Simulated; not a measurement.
**CH₇AlSi₂: a few dozen steps of dynamics**

Aim: follow CH₇AlSi₂ for 50 steps with a Langevin thermostat (300 K) and see how far bonds stretch and how energy moves between motion and potential.

The runs use an electronic-structure code, Gaussian basis; revPBE/6-31G*.

## Step 1: The relaxed structure

The structure was relaxed beforehand with PBE0-D4 in a triple-zeta def2 set.

SMILES `C[SiH]1[AlH][SiH2]1`, 11 atoms, charge 0, spin multiplicity 1.

Atoms are counted from 1 here; the program's logs count them from 0.

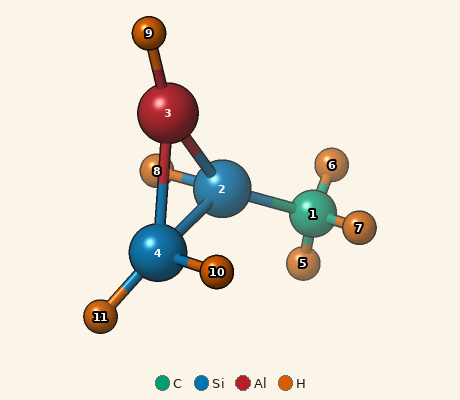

The structure; carbon teal, silicon blue, aluminium red, hydrogen orange; atoms are numbered from 1 in the order of the file.

## Step 2: Dynamics

Contents of in.yaml:

```yaml
crystal:
  periodic: [false, false, false]
  atoms:
    - {symbol: C, position_ang: [-1.474655, 1.409800, -0.346542]}
    - {symbol: Si, position_ang: [-0.404687, 0.016569, 0.318939]}
    - {symbol: Al, position_ang: [1.635561, -0.534160, 1.452418]}
    - {symbol: Si, position_ang: [1.108980, -1.397728, -0.742395]}
    - {symbol: H, position_ang: [-2.274211, 1.008834, -0.973257]}
    - {symbol: H, position_ang: [-1.923365, 1.972095, 0.475224]}
    - {symbol: H, position_ang: [-0.873354, 2.094311, -0.946828]}
    - {symbol: H, position_ang: [-1.217880, -0.961038, 1.125746]}
    - {symbol: H, position_ang: [2.619043, -0.458662, 2.696900]}
    - {symbol: H, position_ang: [2.024656, -0.538511, -1.562717]}
    - {symbol: H, position_ang: [0.845313, -2.668612, -1.476787]}
basis:
  gaussian: {orbitals: "6-31G*"}
hamiltonian: {xc: {name: revPBE}}
md: {timestep: 0.5 fs, n_steps: 50, ensemble: nvt_langevin, temperature: 300, initial_velocities: maxwell_boltzmann, friction: 0.01, seed: 269}
```

Command:

```console
$ dft run in.yaml --threads 2 --pin off --events-out ev --progress --plain --max-ram 4352MiB
```

The log of the run:

```text
Functional definition: revPBE
  name "revPBE"
  cite "Zhang & Yang, Phys. Rev. Lett. 80, 890 (1998) doi:10.1103/PhysRevLett.80.890"
  cite "Perdew, Burke & Ernzerhof, Phys. Rev. Lett. 77, 3865 (1996) doi:10.1103/PhysRevLett.77.3865"
  parameter kappa = 1.245
  parameter beta = 0.06672455060314922
  exchange = pbe_x(kappa = kappa, mu = beta*pi^2/3)
  correlation = pbe_c(beta = beta)
1091 factors; their error is unknown
mean field evaluation 1: about -23489.1430 eV, gradient 4.9e1 eV
mean field evaluation 2: about -23474.1577 eV, gradient 7.9e1 eV
mean field evaluation 4: about -23495.5753 eV, gradient 6.4e0 eV
mean field evaluation 8: about -23495.7523 eV, gradient 1.3e-1 eV
mean field evaluation 16: about -23495.6623 eV, gradient 2.7e-4 eV
mean field -23495.66229155 eV, -863.4496632827 hartree, gradient 3.6e-5 eV, S^2 0.000000; 0 other end points of the search recorded, 0 dependent functions left out
the calculation of the forces begins
reference -23495.66234844 eV, -863.4496653732 hartree; 27, 27 occupied and 59, 59 virtual orbitals, 1091 factors
md step     0: t =     0.00 fs  T =   272.7 K  F+E_penalty+E_count = -23495.66229155 eV  E_kin = 0.387780 eV  (27 SCF iters)
these checks for a lower state are left out or cut short: starts, cluster_reference, orbital_swaps, neighbouring_geometries, increment
1091 factors; their error is unknown
mean field -23495.66372494 eV, -863.4497159585 hartree, gradient 1.8e-5 eV, S^2 0.000000; 0 other end points of the search recorded, 0 dependent functions left out
the calculation of the forces begins
reference -23495.66378189 eV, -863.4497180515 hartree; 27, 27 occupied and 59, 59 virtual orbitals, 1091 factors
md step     1: t =     0.50 fs  T =   276.0 K  F+E_penalty+E_count = -23495.66372494 eV  E_kin = 0.392499 eV  (28 SCF iters)
these checks for a lower state are left out or cut short: starts, cluster_reference, orbital_swaps, neighbouring_geometries, increment
1091 factors; their error is unknown
mean field evaluation 32: about -23495.6515 eV, gradient 1.7e-5 eV
mean field -23495.65150442 eV, -863.4492668627 hartree, gradient 1.7e-5 eV, S^2 0.000000; 0 other end points of the search recorded, 0 dependent functions left out
the calculation of the forces begins
reference -23495.65156144 eV, -863.4492689583 hartree; 27, 27 occupied and 59, 59 virtual orbitals, 1091 factors
md step     2: t =     1.00 fs  T =   259.3 K  F+E_penalty+E_count = -23495.65150442 eV  E_kin = 0.368746 eV  (29 SCF iters)
[... from here on, the SCF cycles and remarks between the steps are left out ...]
md step     3: t =     1.50 fs  T =   237.6 K  F+E_penalty+E_count = -23495.63076803 eV  E_kin = 0.337795 eV  (30 SCF iters)
md step     4: t =     2.00 fs  T =   221.7 K  F+E_penalty+E_count = -23495.60793911 eV  E_kin = 0.315279 eV  (30 SCF iters)
md step     5: t =     2.50 fs  T =   200.2 K  F+E_penalty+E_count = -23495.58747795 eV  E_kin = 0.284711 eV  (30 SCF iters)
md step     6: t =     3.00 fs  T =   191.6 K  F+E_penalty+E_count = -23495.57300935 eV  E_kin = 0.272456 eV  (29 SCF iters)
md step     7: t =     3.50 fs  T =   185.7 K  F+E_penalty+E_count = -23495.56436089 eV  E_kin = 0.264011 eV  (29 SCF iters)
md step     8: t =     4.00 fs  T =   170.9 K  F+E_penalty+E_count = -23495.55976365 eV  E_kin = 0.242984 eV  (29 SCF iters)
md step     9: t =     4.50 fs  T =   167.8 K  F+E_penalty+E_count = -23495.55687884 eV  E_kin = 0.238522 eV  (30 SCF iters)
md step    10: t =     5.00 fs  T =   171.3 K  F+E_penalty+E_count = -23495.55389743 eV  E_kin = 0.243519 eV  (29 SCF iters)
md step    11: t =     5.50 fs  T =   158.4 K  F+E_penalty+E_count = -23495.54972944 eV  E_kin = 0.225203 eV  (30 SCF iters)
md step    12: t =     6.00 fs  T =   149.9 K  F+E_penalty+E_count = -23495.54351091 eV  E_kin = 0.213199 eV  (30 SCF iters)
md step    13: t =     6.50 fs  T =   129.4 K  F+E_penalty+E_count = -23495.53556746 eV  E_kin = 0.183943 eV  (30 SCF iters)
md step    14: t =     7.00 fs  T =   125.1 K  F+E_penalty+E_count = -23495.52752474 eV  E_kin = 0.177839 eV  (30 SCF iters)
md step    15: t =     7.50 fs  T =   124.5 K  F+E_penalty+E_count = -23495.52162237 eV  E_kin = 0.177010 eV  (30 SCF iters)
md step    16: t =     8.00 fs  T =   120.0 K  F+E_penalty+E_count = -23495.51948968 eV  E_kin = 0.170567 eV  (30 SCF iters)
md step    17: t =     8.50 fs  T =   115.9 K  F+E_penalty+E_count = -23495.52333113 eV  E_kin = 0.164836 eV  (30 SCF iters)
md step    18: t =     9.00 fs  T =   141.4 K  F+E_penalty+E_count = -23495.53470622 eV  E_kin = 0.201102 eV  (28 SCF iters)
md step    19: t =     9.50 fs  T =   168.3 K  F+E_penalty+E_count = -23495.55111549 eV  E_kin = 0.239299 eV  (30 SCF iters)
md step    20: t =    10.00 fs  T =   175.6 K  F+E_penalty+E_count = -23495.56705350 eV  E_kin = 0.249727 eV  (30 SCF iters)
md step    21: t =    10.50 fs  T =   198.5 K  F+E_penalty+E_count = -23495.57823233 eV  E_kin = 0.282258 eV  (30 SCF iters)
md step    22: t =    11.00 fs  T =   195.0 K  F+E_penalty+E_count = -23495.58162961 eV  E_kin = 0.277199 eV  (30 SCF iters)
md step    23: t =    11.50 fs  T =   190.8 K  F+E_penalty+E_count = -23495.57618273 eV  E_kin = 0.271348 eV  (30 SCF iters)
md step    24: t =    12.00 fs  T =   194.2 K  F+E_penalty+E_count = -23495.56447805 eV  E_kin = 0.276084 eV  (30 SCF iters)
md step    25: t =    12.50 fs  T =   184.2 K  F+E_penalty+E_count = -23495.54850458 eV  E_kin = 0.261855 eV  (30 SCF iters)
md step    26: t =    13.00 fs  T =   166.8 K  F+E_penalty+E_count = -23495.53182432 eV  E_kin = 0.237224 eV  (30 SCF iters)
md step    27: t =    13.50 fs  T =   160.4 K  F+E_penalty+E_count = -23495.51917944 eV  E_kin = 0.227996 eV  (29 SCF iters)
md step    28: t =    14.00 fs  T =   162.7 K  F+E_penalty+E_count = -23495.51060831 eV  E_kin = 0.231316 eV  (30 SCF iters)
md step    29: t =    14.50 fs  T =   158.4 K  F+E_penalty+E_count = -23495.50537475 eV  E_kin = 0.225209 eV  (30 SCF iters)
md step    30: t =    15.00 fs  T =   156.4 K  F+E_penalty+E_count = -23495.50396904 eV  E_kin = 0.222375 eV  (30 SCF iters)
md step    31: t =    15.50 fs  T =   170.2 K  F+E_penalty+E_count = -23495.50606678 eV  E_kin = 0.242052 eV  (30 SCF iters)
md step    32: t =    16.00 fs  T =   164.9 K  F+E_penalty+E_count = -23495.50956610 eV  E_kin = 0.234415 eV  (29 SCF iters)
md step    33: t =    16.50 fs  T =   167.8 K  F+E_penalty+E_count = -23495.51200787 eV  E_kin = 0.238565 eV  (29 SCF iters)
md step    34: t =    17.00 fs  T =   159.7 K  F+E_penalty+E_count = -23495.51266614 eV  E_kin = 0.227006 eV  (30 SCF iters)
md step    35: t =    17.50 fs  T =   173.9 K  F+E_penalty+E_count = -23495.51279224 eV  E_kin = 0.247228 eV  (30 SCF iters)
md step    36: t =    18.00 fs  T =   178.8 K  F+E_penalty+E_count = -23495.51275377 eV  E_kin = 0.254173 eV  (30 SCF iters)
md step    37: t =    18.50 fs  T =   182.2 K  F+E_penalty+E_count = -23495.51362277 eV  E_kin = 0.259002 eV  (28 SCF iters)
md step    38: t =    19.00 fs  T =   176.1 K  F+E_penalty+E_count = -23495.51398618 eV  E_kin = 0.250402 eV  (30 SCF iters)
md step    39: t =    19.50 fs  T =   179.8 K  F+E_penalty+E_count = -23495.51243635 eV  E_kin = 0.255630 eV  (30 SCF iters)
md step    40: t =    20.00 fs  T =   183.1 K  F+E_penalty+E_count = -23495.50943156 eV  E_kin = 0.260351 eV  (31 SCF iters)
md step    41: t =    20.50 fs  T =   176.7 K  F+E_penalty+E_count = -23495.50677001 eV  E_kin = 0.251247 eV  (30 SCF iters)
md step    42: t =    21.00 fs  T =   171.5 K  F+E_penalty+E_count = -23495.50567877 eV  E_kin = 0.243828 eV  (30 SCF iters)
md step    43: t =    21.50 fs  T =   180.2 K  F+E_penalty+E_count = -23495.50559098 eV  E_kin = 0.256163 eV  (30 SCF iters)
md step    44: t =    22.00 fs  T =   184.3 K  F+E_penalty+E_count = -23495.50497109 eV  E_kin = 0.262088 eV  (29 SCF iters)
md step    45: t =    22.50 fs  T =   185.0 K  F+E_penalty+E_count = -23495.50414131 eV  E_kin = 0.263080 eV  (29 SCF iters)
md step    46: t =    23.00 fs  T =   186.6 K  F+E_penalty+E_count = -23495.50363481 eV  E_kin = 0.265289 eV  (29 SCF iters)
md step    47: t =    23.50 fs  T =   178.7 K  F+E_penalty+E_count = -23495.50607277 eV  E_kin = 0.254107 eV  (30 SCF iters)
md step    48: t =    24.00 fs  T =   185.8 K  F+E_penalty+E_count = -23495.50982296 eV  E_kin = 0.264118 eV  (30 SCF iters)
md step    49: t =    24.50 fs  T =   186.3 K  F+E_penalty+E_count = -23495.51086694 eV  E_kin = 0.264872 eV  (30 SCF iters)
these checks for a lower state are left out or cut short: starts, cluster_reference, orbital_swaps, neighbouring_geometries, increment
1091 factors; their error is unknown
mean field -23495.50923910 eV, -863.4440387086 hartree, gradient 2.2e-5 eV, S^2 0.000000; 0 other end points of the search recorded, 0 dependent functions left out
the calculation of the forces begins
reference -23495.50929612 eV, -863.4440408044 hartree; 27, 27 occupied and 59, 59 virtual orbitals, 1091 factors
1091 factors; their error is unknown
mean field evaluation 416: about -23495.6007 eV, gradient 1.8e-1 eV
mean field -23495.50923910 eV, -863.4440387086 hartree, gradient 2.2e-5 eV, S^2 0.000000; 1 other end points of the search recorded, 0 dependent functions left out
the calculation of the forces begins
reference -23495.50929612 eV, -863.4440408044 hartree; 27, 27 occupied and 59, 59 virtual orbitals, 1091 factors
md step    50: t =    25.00 fs  T =   188.6 K  F+E_penalty+E_count = -23495.50923910 eV  E_kin = 0.268151 eV  (28 SCF iters)
Total energy: -23495.50929612 eV, -863.4440408044 hartree
Atom 0 at    -1.516332     1.524348    -0.436638 Å, force    -0.624863    -1.752944     0.278488 eV/Å
Atom 1 at    -0.442454     0.025635     0.323551 Å, force    -0.219838     0.568043     0.046676 eV/Å
Atom 2 at     1.664548    -0.615440     1.496056 Å, force    -0.305214     0.421304     0.195879 eV/Å
Atom 3 at     1.138122    -1.418874    -0.689830 Å, force     0.225929    -0.024663    -0.295010 eV/Å
Atom 4 at    -2.145309     1.094398    -1.261035 Å, force     0.215266     0.248613     0.430589 eV/Å
Atom 5 at    -2.186578     1.809274     0.400599 Å, force     0.055891     0.127736    -0.233961 eV/Å
Atom 6 at    -1.004775     2.390385    -0.823597 Å, force     0.656717     0.495526    -0.107341 eV/Å
Atom 7 at    -1.415895    -0.801962     1.194121 Å, force     0.223718     0.123591    -0.367699 eV/Å
Atom 8 at     2.435841    -0.347499     2.887011 Å, force     0.105071    -0.140140    -0.044085 eV/Å
Atom 9 at     2.097415    -0.393995    -1.323213 Å, force    -0.197173    -0.151033     0.075291 eV/Å
Atom 10 at     1.227897    -2.671113    -1.546124 Å, force    -0.135502     0.083968     0.021173 eV/Å
Dipole moment:    -0.034132     0.114959     0.049354 e Å
```

Wall time 85 s (2 threads of Arm Neoverse V2, shared host).

## Step 3: Frames and traces

Every 4 steps, with energies from the start:

```
time (fs)  T (K)  potential (meV)  Si2–H8 (Å)
      0.0    273              0.0       1.506
      2.0    222             54.4       1.549
      4.0    171            102.5       1.580
      6.0    150            118.8       1.582
      8.0    120            142.8       1.560
     10.0    176             95.2       1.518
     12.0    194             97.8       1.473
     14.0    163            151.7       1.461
     16.0    165            152.7       1.490
     18.0    179            149.5       1.541
     20.0    183            152.9       1.584
     22.0    184            157.3       1.591
     24.0    186            152.5       1.565
```

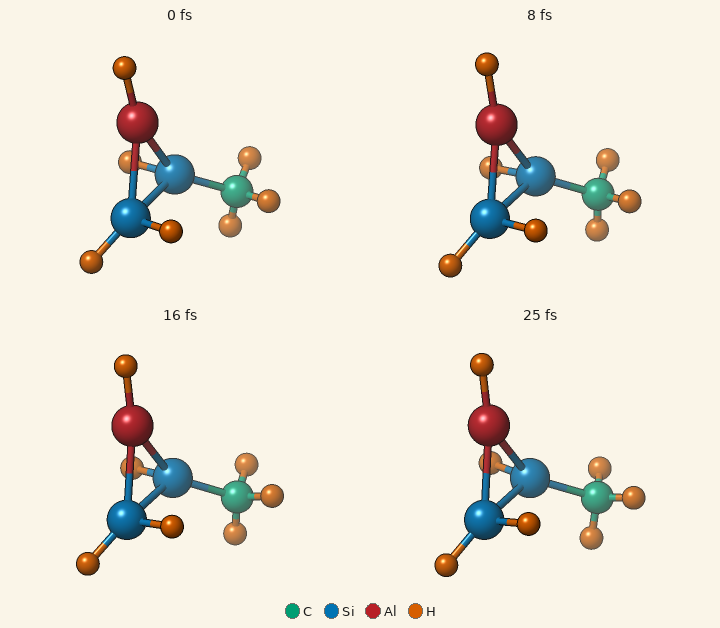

Four frames; sticks are those of the first frame.

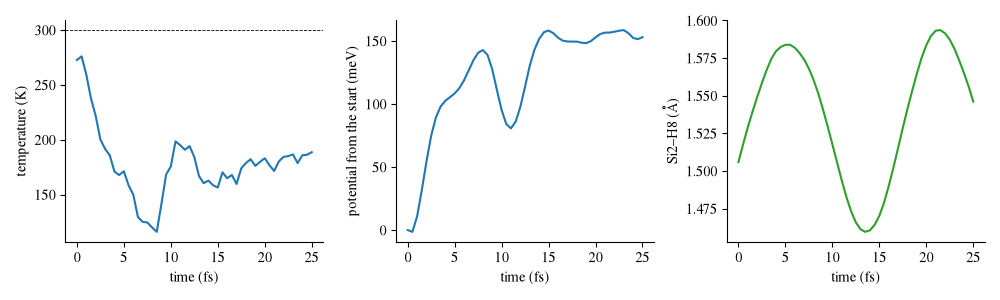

Temperature (the set value dashed), potential energy and the bond that swings most.

Positions (Å) and forces (eV/Å) at 25.0 fs:

```xyz
11

C    -1.516    1.524   -0.437   -0.625   -1.753    0.278
Si   -0.442    0.026    0.324   -0.220    0.568    0.047
Al    1.665   -0.615    1.496   -0.305    0.421    0.196
Si    1.138   -1.419   -0.690    0.226   -0.025   -0.295
H    -2.145    1.094   -1.261    0.215    0.249    0.431
H    -2.187    1.809    0.401    0.056    0.128   -0.234
H    -1.005    2.390   -0.824    0.657    0.496   -0.107
H    -1.416   -0.802    1.194    0.224    0.124   -0.368
H     2.436   -0.347    2.887    0.105   -0.140   -0.044
H     2.097   -0.394   -1.323   -0.197   -0.151    0.075
H     1.228   -2.671   -1.546   -0.136    0.084    0.021
```

## Step 4: What came out

| quantity | value |
| --- | --- |
| length | 50 steps of 0.5 fs |
| temperature, first and last frame | 273, 189 K |
| temperature, second half | mean 175 K, from 156 to 189 K |
| swing of the potential | 160 meV |
| range of Si2–H8 | 1.460 to 1.594 Å |

What this shows: From 273 K at the start the temperature swings between 116 and 276 K: with 11 atoms it has no steady value yet; starting near a minimum, about half of the kinetic energy flows into the potential. Si2–H8 swings most, by 0.13 Å; no bond breaks. A run of 25 fs gives no averages.
